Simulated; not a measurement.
## B₂₇N₂₆ (charge +1): single-point calculation (part 1 of 3)

The run: single-point calculation of B₂₇N₂₆ (defect cell, 53 atoms in the cell, total charge +1). Method and program: DFT PBE, scalar-relativistic, plane waves, PAW, spin-polarised.

The structure derives from a Materials Project entry.

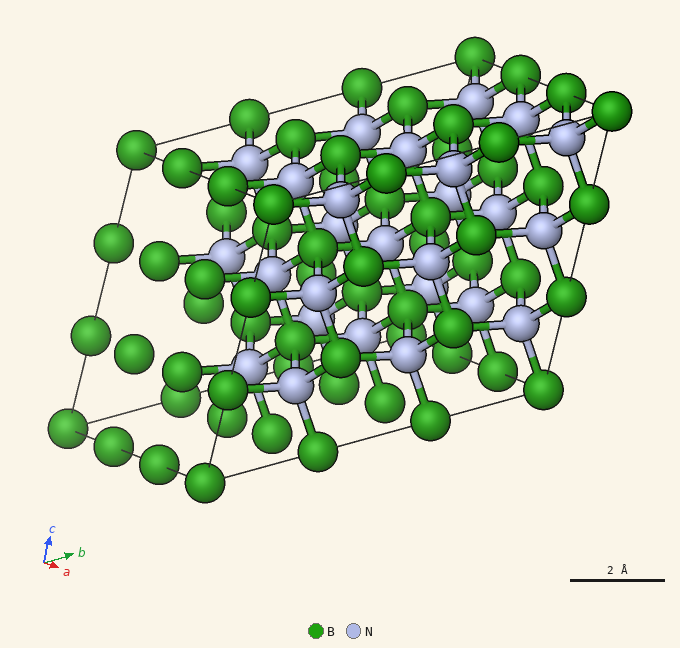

The structure (ball-and-stick view of the cell of the calculation, seen slightly off an axis).

**Key numbers**

| quantity | value |
| --- | --- |
| outcome | converged |
| electrons treated | 210 |
| free energy | −14264.3218 eV |
| Fermi energy | 12.362 eV |
| gap on the k-point mesh | 3.58 eV |
| net moment of the cell | 0.00 μB |
| integrated absolute moment | 0.00 μB |
| largest force (length of the vector) | 1.095 eV/Å |
| hardware | 4 threads of Arm Neoverse V2, 24 GiB of memory available, shared host |
| wall time | 2.8 min (CPU time 11 min) |
| peak memory | 1.6 GiB |

**Remarks**

Notes on the run: some starting moments were not kept; the structure was made exactly symmetric.

**Input**
```yaml
crystal:
  lattice:
    - [0.0, 5.439003, 5.439003]
    - [5.439003, 0.0, 5.439003]
    - [5.439003, 5.439003, 0.0]
  atoms:
    - { symbol: B, position: [0.0005955553, -0.0004777166, 0.000395649] }
    - { symbol: B, position: [0.0009893817, -0.0002728859, 0.3337696656] }
    - { symbol: B, position: [0.000990521, -0.0002736466, 0.6664223125] }
    - { symbol: B, position: [0.0009243635, 0.3328457834, 0.0007251793] }
    - { symbol: B, position: [-0.006592003, 0.335513948, 0.3359961731], spin: 0.05 }
    - { symbol: B, position: [0.0009244417, 0.3328456956, 0.666414674] }
    - { symbol: B, position: [0.0008933615, 0.6655711236, 0.0006935904] }
    - { symbol: B, position: [0.0008918497, 0.665572556, 0.3337512809] }
    - { symbol: B, position: [0.0002198021, 0.66622804, 0.6672301383] }
    - { symbol: B, position: [0.3339678883, -0.0002726616, 0.0007907148] }
    - { symbol: B, position: [0.3368509969, -0.0092339132, 0.3366436501], spin: 0.2 }
    - { symbol: B, position: [0.3339680293, -0.0002721246, 0.6664210142] }
    - { symbol: B, position: [0.3361895063, 0.3355019098, -0.0067612849], spin: 0.05 }
    - { symbol: B, position: [0.3361842275, 0.3355053537, 0.3359795429], spin: 0.05 }
    - { symbol: B, position: [0.3342410695, 0.3330631337, 0.6668016146] }
    - { symbol: B, position: [0.3339488575, 0.6655725535, 0.000693081] }
    - { symbol: B, position: [0.3342751015, 0.6657803575, 0.3340788265] }
    - { symbol: B, position: [0.3342752015, 0.6657801973, 0.6667741827] }
    - { symbol: B, position: [0.6666234514, -0.0002751074, 0.0007907777] }
    - { symbol: B, position: [0.6666218188, -0.0002736113, 0.3337698102] }
    - { symbol: B, position: [0.6674114144, -0.0009315091, 0.6672140398] }
    - { symbol: B, position: [0.6666155372, 0.3328457586, 0.0007243215] }
    - { symbol: B, position: [0.6669988271, 0.3330623684, 0.3340443843] }
    - { symbol: B, position: [0.666999079, 0.3330624883, 0.6668027621] }
    - { symbol: B, position: [0.6674279237, 0.6662281751, 2.23145e-05] }
    - { symbol: B, position: [0.6669716479, 0.6657800288, 0.3340788755] }
    - { symbol: B, position: [0.6674277321, 0.6662283091, 0.6672300357] }
    - { symbol: "N", position: [0.2504374093, 0.2493233194, 0.5825955429] }
    - { symbol: "N", position: [0.250437796, 0.2493232271, 0.9185519156] }
    - { symbol: "N", position: [0.2504656785, 0.5818159711, 0.250268637] }
    - { symbol: "N", position: [0.250465694, 0.5827608058, 0.5838409511] }
    - { symbol: "N", position: [0.2504669541, 0.5818139257, 0.9183594051] }
    - { symbol: "N", position: [0.2505188698, 0.917175658, 0.2503217219] }
    - { symbol: "N", position: [0.250519756, 0.9171766398, 0.582890385] }
    - { symbol: "N", position: [0.2506191661, 0.9161783857, 0.917054942] }
    - { symbol: "N", position: [0.5827962408, 0.2493230494, 0.250239331] }
    - { symbol: "N", position: [0.5840053539, 0.2492838348, 0.583809345] }
    - { symbol: "N", position: [0.5827983384, 0.2493223846, 0.9185488676] }
    - { symbol: "N", position: [0.5840374277, 0.5827606059, 0.2502690706] }
    - { symbol: "N", position: [0.5840372917, 0.5827609085, 0.5838415928] }
    - { symbol: "N", position: [0.5838511215, 0.5827242124, 0.9171666515] }
    - { symbol: "N", position: [0.5830917365, 0.9171734884, 0.2503217302] }
    - { symbol: "N", position: [0.5838549862, 0.9162070383, 0.5836556643] }
    - { symbol: "N", position: [0.5838550277, 0.9162069253, 0.9171905171] }
    - { symbol: "N", position: [0.9187460905, 0.249324232, 0.2502411664] }
    - { symbol: "N", position: [0.9187451118, 0.2493235764, 0.5825998195] }
    - { symbol: "N", position: [0.917262545, 0.2495213428, 0.9170631964] }
    - { symbol: "N", position: [0.9185535326, 0.581816686, 0.2502698584] }
    - { symbol: "N", position: [0.9173647096, 0.5827244351, 0.5836522287] }
    - { symbol: "N", position: [0.9173652287, 0.5827242634, 0.9171672193] }
    - { symbol: "N", position: [0.9172546015, 0.9161786987, 0.250419973] }
    - { symbol: "N", position: [0.9173892432, 0.9162073755, 0.5836559995] }
    - { symbol: "N", position: [0.9172561688, 0.9161774403, 0.9170557171] }
magnetization:
  spin_polarized: true
total_charge: 1
basis:
  ecutwfc: 420
  fft_grid_basis: typed
kpoints:
  mp_grid: { grid: [2, 2, 2] }
hamiltonian:
  xc: pbe
  pseudopotentials: { kind: paw }
scf:
  occupations: { method: gaussian, width: 0.05 }
output:
  forces: true
  stress: false
  eigenvalues: true
  bader: true
  write_density: true
  volumetric_format: npy
  populations: true
```

Run as:
```bash
dft run input.yaml --threads 4 --pin off --max-ram 10240MiB --backend cpu --events-out ev --progress --plain --runs-dir out
```

**What the program printed**
```
Warning: the atoms were moved onto the symmetric positions of the space group found under crystal.symmetry.tolerance 1.0e-5 (fractional; no operation is sought that the atoms, as they stand in a round, miss by more than twice it, and no atom is moved by as much as it), and the run uses the moved positions. Before a round's move an operation carried an atom to 4.28e-5 Å from where it should land, the largest such distance. Atom 4 (counting from 0) moved farthest, by 2.14e-5 Å; the longest move in fractions of the cell, of whichever atom, is 0.31 of the tolerance, in 1 round. To run the atoms as typed, lower crystal.symmetry.tolerance until the operations that they miss are no longer found, or set crystal.symmetry.detect: false (a key that needs symmetry detection or time reversal refuses this as the deck is read). The positions used, in the order of the run's atom list: position: [0.0005955553, -0.0004777166, 0.0003954414839622026]; position: [0.00098995135, -0.00027326624999999546, 0.33376960018396223]; position: [0.00098995135, -0.0002732662500000045, 0.6664224363839624]; position: [0.0009244026, 0.33284573949999996, 0.0007245448339622608]; position: [-0.006592003, 0.335513948, 0.33599338833396225]; position: [0.0009244026, 0.33284573949999996, 0.6664140347339623]; position: [0.0008926056000000001, 0.6655718398, 0.0006933127339623665]; position: [0.0008926056000000001, 0.6655718398, 0.3337509635339623]; position: [0.0002198021, 0.66622804, 0.6672304397839623]; position: [0.3339679588, -0.00027239310000004417, 0.0007912587839623398]; position: [0.3368509969, -0.0092339132, 0.33664581898396234]; position: [0.3339679588, -0.0002723930999999558, 0.6664218971839623]; position: [0.3361868669, 0.33550363175, -0.006760843666037687]; position: [0.3361868669, 0.33550363175, 0.33597906668396227]; position: [0.3342410695, 0.3330631337, 0.6668022592339623]; position: [0.3339488575, 0.6655725535, 0.0006936553339622714]; position: [0.3342751515, 0.6657802774, 0.33407898333396224]; position: [0.3342751515, 0.6657802774, 0.6667743094339623]; position: [0.6666226351, -0.000274359350000001, 0.0007907408339621793]; position: [0.6666226351, -0.000274359349999999, 0.3337697050839623]; position: [0.6674114144, -0.0009315091, 0.6672144081839622]; position: [0.6666155372, 0.3328457586, 0.0007237129339622232]; position: [0.66699895305, 0.33306242835, 0.33404438828396227]; position: [0.66699895305, 0.33306242835, 0.6668029519839622]; position: [0.6674278279, 0.6662282421, 2.2479633962454818e-5]; position: [0.6669716479, 0.6657800288, 0.3340785224839623]; position: [0.6674278279, 0.6662282421, 0.6672301720339623]; position: [0.25043760265000004, 0.24932327324999998, 0.5825956629339624]; position: [0.25043760265000004, 0.24932327324999998, 0.9185521828339622]; position: [0.25046631630000005, 0.5818149484, 0.2502685368839623]; position: [0.250465694, 0.5827608058, 0.5838411109339623]; position: [0.25046631630000005, 0.5818149484, 0.9183589200839622]; position: [0.25051931289999996, 0.9171761489, 0.2503218313839623]; position: [0.25051931289999996, 0.9171761489, 0.5828914284839624]; position: [0.2506191661, 0.9161783857, 0.9170555849339624]; position: [0.5827972896, 0.249322717, 0.2502392310339624]; position: [0.5840053539, 0.2492838348, 0.5838097664839623]; position: [0.5827972896, 0.249322717, 0.9185494840339623]; position: [0.5840373596999999, 0.5827607572, 0.2502689996339623]; position: [0.5840373596999999, 0.5827607572, 0.5838416051339623]; position: [0.5838511215, 0.5827242124, 0.9171666938839622]; position: [0.5830917365, 0.9171734884, 0.2503217483839622]; position: [0.5838550069499999, 0.9162069818, 0.5836559579339624]; position: [0.5838550069499999, 0.9162069818, 0.9171907749839622]; position: [0.9187456011499999, 0.2493239042, 0.25024069018396233]; position: [0.9187456011499999, 0.2493239042, 0.5825985261339622]; position: [0.917262545, 0.2495213428, 0.9170624169339622]; position: [0.9185535326, 0.581816686, 0.25026925153396234]; position: [0.9173649691500001, 0.58272434925, 0.5836521194839621]; position: [0.9173649691500001, 0.58272434925, 0.9171672837839623]; position: [0.91725538515, 0.9161780695, 0.25041968423396216]; position: [0.9173892432, 0.9162073755, 0.5836560514839623]; position: [0.91725538515, 0.9161780695, 0.9170555827839624];
Warning: at least one further symmetry operation maps every atom of the structure, as the run holds it, onto an atom to within 3.10e-5 (fractional), and is not used: no operation is sought that the atoms, as the run holds them, miss by more than 2.00e-5, twice crystal.symmetry.tolerance (1.0e-5). The run uses 2 unitary operations. The run imposes no operation that its atoms and lattice do not hold. Figures that only the operations left out would make equal are not made equal, and some can differ by far more than the structure misses those operations by: interpolated phonon frequencies and what the tetrahedron methods give by atom among them (crystal.symmetry.tolerance lists what is known). If the more symmetric structure is meant (of a frozen-density pass: in the run whose state it reads), write the positions to more decimals or symmetrise them. If the atoms are displaced on purpose, the operation is rightly left out
Engine: dft, aarch64-unknown-linux-gnu
Pseudopotentials: kind: paw
Pseudopotential: B, paw, valence charge 3, recommended cutoff 420 eV (normal), B.paw
Pseudopotential: N, paw, valence charge 5, recommended cutoff 420 eV (normal), N.paw
Functional definition: PBE
  parameter kappa = 0.804
  parameter beta = 0.06672455060314922
  exchange = pbe_x(kappa = kappa, mu = beta*pi^2/3)
  correlation = pbe_c(beta = beta)
Crystal: 53 atoms, lattice volume = 321.801 Å³
Basis set: ecut = 420 eV, 6231 PW (Γ), exchange–correlation on 108×108×108 points (8 copies of the dense FFT grid, shifted against one another)
Bands: 159, of which v1, the nominal top of the filled ones, is band 105 counted from 1 (104 counted from 0)
Symmetry: 2 space group operations
Space group: Cm (ITA 8), of the structure as read, at distance tolerance 6.9e-5 Å
Magnetic group: BNS 8.32 (UNI 39), of the structure as read, at distance tolerance 6.9e-5 Å
k-points: 6 of 8
Non-local potential: B, projectors of the file, l = 0: 2, l = 1: 2, l = 2: 1
Non-local potential: N, projectors of the file, l = 0: 2, l = 1: 2, l = 2: 1
PAW form: soft (Blöchl's): semilocal exchange-correlation on the pseudo side does not see the compensation charge
PAW one-centre angular grid: B, 110 points (default); XC on 64 Gauss nodes
PAW one-centre angular grid: N, 110 points (default); XC on 64 Gauss nodes
Initial density: superposition of atomic densities (chi_scale 0.1, normalization cell, long waves kept (reshape's long-wave potential 0.13 eV rms))
Starting moments: Σ|m| = 0.35 μB on 4 of 53 sites
Initial wavefunctions: pseudopotential atomic-orbital guess
Functional: x = pbe(κ = 0.804, μ = 0.2195149727645171), c = pbe(β = 0.06672455060314922)
SCF iter   1: F=—  HF=-14282.686841 eV  |F-HF|=—  |Δ(HF+E_count)|=         —  Δρ=7.29e-2 (↑7.28e-2 ↓7.29e-2)  dr2=5.73e1  dr2_m=6.85e-3  M=0.000 μB ∫|m|=0.073 μB  β_m=0.30  ethr=3.10e-3  ⟨swp⟩=6.0  Hψ=7642  notcnv=0  defer=323
preconditioner: auto → Resta (q_TF=auto, 2.541 Å⁻¹)  ε∞=3.8  [insulator: Δε(μ)=3.807 eV  Ē_g=17.915 eV  σ=0.050 eV  W_gap=1.00  n_scr=88 (ndim 8)  ℏωp=30.0 eV  f_vac=0.000  D(μ)=0.00/eV (n_scr^D=0)  ε∞_Penn≈3.8]
spin=Collinear: Resta preconditioning applied to the charge; magnetization (m = ρ↑ − ρ↓) channel mixes plain (no charge-response kernel on spin).
SCF iter   2: F=—  HF=-14270.227389 eV  |F-HF|=—  |Δ(HF+E_count)|=    1.25e1  Δρ=4.45e-2 (↑4.44e-2 ↓4.45e-2)  dr2=2.00e1  dr2_m=3.56e-3  M=0.000 μB ∫|m|=0.061 μB  β_m=0.30  ethr=3.10e-3  ⟨swp⟩=2.0  Hψ=3428  notcnv=0  defer=560
SCF iter   3: F=—  HF=-14264.811165 eV  |F-HF|=—  |Δ(HF+E_count)|=    5.42e0  Δρ=2.01e-2 (↑2.00e-2 ↓2.01e-2)  dr2=2.98e0  dr2_m=1.83e-3  M=0.000 μB ∫|m|=0.051 μB  β_m=0.30  ethr=3.10e-3  ⟨swp⟩=2.0  Hψ=3406  notcnv=0  defer=560
SCF iter   4: F=—  HF=-14264.275876 eV  |F-HF|=—  |Δ(HF+E_count)|=   5.35e-1  Δρ=2.71e-3 (↑2.64e-3 ↓2.71e-3)  dr2=3.22e-2  dr2_m=9.85e-4  M=0.000 μB ∫|m|=0.040 μB  β_m=0.30  ethr=1.42e-3  ⟨swp⟩=3.0  Hψ=3502  notcnv=0  defer=560
SCF iter   5: F=—  HF=-14264.296881 eV  |F-HF|=—  |Δ(HF+E_count)|=   2.10e-2  Δρ=2.05e-3 (↑2.02e-3 ↓2.05e-3)  dr2=1.69e-2  dr2_m=5.54e-4  M=0.000 μB ∫|m|=0.031 μB  β_m=0.30  ethr=1.53e-5  ⟨swp⟩=1.0  Hψ=1348  notcnv=0  defer=560
SCF iter   6: F=—  HF=-14264.321128 eV  |F-HF|=—  |Δ(HF+E_count)|=   2.42e-2  Δρ=4.57e-4 (↑4.57e-4 ↓4.11e-4)  dr2=4.25e-4  dr2_m=3.18e-4  M=0.000 μB ∫|m|=0.025 μB  β_m=0.30  ethr=8.06e-6  ⟨swp⟩=2.0  Hψ=2696  notcnv=0  defer=560
SCF iter   7: F=—  HF=-14264.321502 eV  |F-HF|=—  |Δ(HF+E_count)|=   3.74e-4  Δρ=3.13e-4 (↑3.13e-4 ↓2.82e-4)  dr2=1.40e-4  dr2_m=1.84e-4  M=0.000 μB ∫|m|=0.019 μB  β_m=0.30  ethr=2.02e-7  ⟨swp⟩=2.2  Hψ=2337  notcnv=0  defer=560
Mixer restart at iter 7: flushing history
spin-set hold released at iteration 7 (site moments contracting): the magnetisation degrees of freedom join the quasi-Newton model from the next iteration; the mixer history was flushed
SCF iter   8: F=—  HF=-14264.321666 eV  |F-HF|=—  |Δ(HF+E_count)|=   1.63e-4  Δρ=2.34e-4 (↑2.34e-4 ↓2.13e-4)  dr2=6.72e-5  dr2_m=1.09e-4  M=0.000 μB ∫|m|=0.015 μB  β_m=0.65  ethr=6.65e-8  ⟨swp⟩=2.2  Hψ=2217  notcnv=0  defer=560
SCF iter   9: F=—  HF=-14264.321739 eV  |F-HF|=—  |Δ(HF+E_count)|=   7.31e-5  Δρ=3.92e-5 (↑3.60e-5 ↓3.92e-5)  dr2=9.59e-7  dr2_m=3.85e-6  M=0.000 μB ∫|m|=0.003 μB  β_m=0.82  ethr=3.20e-8  ⟨swp⟩=2.6  Hψ=2615  notcnv=0  defer=560
SCF iter  10: F=—  HF=-14264.321779 eV  |F-HF|=—  |Δ(HF+E_count)|=   4.04e-5  Δρ=1.32e-5 (↑1.32e-5 ↓1.12e-5)  dr2=5.57e-7  dr2_m=2.80e-7  M=0.000 μB ∫|m|=0.001 μB  β_m=0.83  ethr=4.57e-10  ⟨swp⟩=3.0  Hψ=3396  notcnv=0  defer=560
SCF iter  11: F=—  HF=-14264.321780 eV  |F-HF|=—  |Δ(HF+E_count)|=   4.91e-7  Δρ=3.01e-6 (↑2.89e-6 ↓3.01e-6)  dr2=2.39e-8  dr2_m=1.90e-8  M=0.000 μB ∫|m|=0.000 μB  β_m=0.87  ethr=4.76e-11  ⟨swp⟩=18.1  Hψ=13698  notcnv=0
SCF iter  12: F=—  HF=-14264.321780 eV  |F-HF|=—  |Δ(HF+E_count)|=   5.36e-8  Δρ=9.78e-7 (↑9.27e-7 ↓9.78e-7)  dr2=7.05e-10  dr2_m=2.44e-9  M=0.000 μB ∫|m|=0.000 μB  β_m=0.93  ethr=1.14e-11  ⟨swp⟩=4.0  Hψ=4467  notcnv=0
SCF iter  13: F=-14264.321780 eV  HF=-14264.321780 eV  |F-HF|=2.13e-10  |Δ(HF+E_count)|=   9.47e-9  Δρ=3.35e-7 (↑3.35e-7 ↓2.78e-7)  dr2=5.71e-10  dr2_m=1.19e-10  M=0.000 μB ∫|m|=0.000 μB  ethr=1.00e-12  ⟨swp⟩=3.2  Hψ=4261  notcnv=0
SCF 1 converged in 13 iterations: F = -14264.321780 eV  dr2 = 5.71e-10
  greatest PAW one-centre occupation: 0.786 electrons in one spin orbital (limit 2), on the N atom at site 41 (counted from 0), in its partial waves of l = 0
```

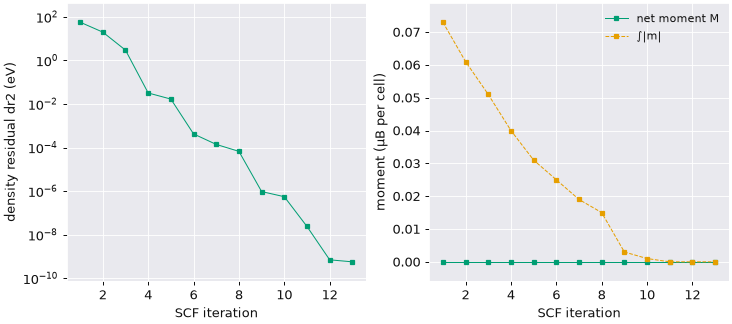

Convergence of the self-consistent field: density residual dr2 and magnetic moment against the SCF iteration. The residual falls at every step. The net moment stays at 0.0 μB per cell, and ∫|m| falls to zero.

```
WARN: the starting moments were not kept: the SCF closed with an absolute magnetisation of 2.4e-5 μB, where they sum to 0.35 μB in size (4 sites). That is at most 0.1 of that sum. Measured as dr2_m measures the in/out step, that magnetisation stands 5.8e-11 eV from none, at or under the dr2_threshold of 1.0e-7 eV: it is no larger than a step whose dr2_m would equal this threshold. The system may hold no moment; this SCF shows only that its start led to no more than that. To try another start: raise the starting moments (crystal.atoms[].spin, magnetization.per_species, magnetization.initial_magnetization, or on a non-collinear deck that types none of these the spinor_matrix: blocks that start its atoms; where the total moment is fixed, keep their sum and leave initial_magnetization as it is; typed ones take the place of any that the run laid by itself, positive ones on a crystal's lanthanoids without a Hubbard term where scf.initial_density.shell_occupations: [] is typed) or, if the notice of its spin-set hold's release reads "site moments contracting" or "site moments show no strong build", lengthen the hold (scf.mixing.spin_hold: { on: { confirm: 4 } }). Each may lead to a state that holds a moment. A second SCF, from the converged charge density, with the starting moments and any scf.initial_density.shell_occupations laid on it anew, would have followed, and was not run: the deck does not ask for one (magnetization.retry_lost_moments is false, the default). To let it run, set magnetization.retry_lost_moments: true and run the deck again, where that key's refused combinations let it; where memory then withholds it, that run's warning says so.
SCF converged after 13 iterations
Magnetization: 0.0000 μB (105.0000 up, 105.0000 down)
Absolute magnetization: 0.0000 μB (∫|ρ↑−ρ↓|, with the PAW one-centre terms)
Spin contamination: 0.0000 ħ² per cell (⟨S²⟩ above its minimum at these occupations)
```
